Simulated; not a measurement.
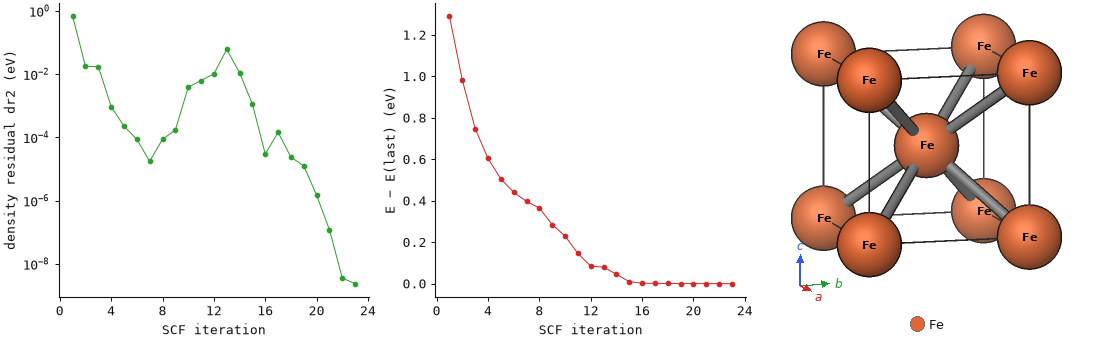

Beside the plot: the structure in its conventional cell.

The plot shows the SCF iterations of a calculation: density residual dr2, Harris–Foulkes energy less its last value.

System: Fe (Im-3m, 2 atoms in the cell).
Method: DFT, PBE, PAW, plane waves, scalar-relativistic; cutoff 420 eV, 5×10×10 k-mesh, Gaussian smearing of 0.1 eV, non-collinear spins.

Question: Did the calculation converge?

Answer: The run converged; it took 23 iterations. The residual falls unevenly and jumps up by a factor of two or more 4 times on the way down, most sharply at step 10 (by a factor of about 25). The program keeps the magnetisation out of the quasi-Newton mixer until iteration 7 and then restarts the mixer with it. The program put off closing at iteration 22, as the moment had not settled.

Timing: the run behind this (2 atoms in its input) needed 19 s on 4 threads of Arm Neoverse V1, with a peak memory of 0.44 GiB. The host was shared, and the program was a development build.
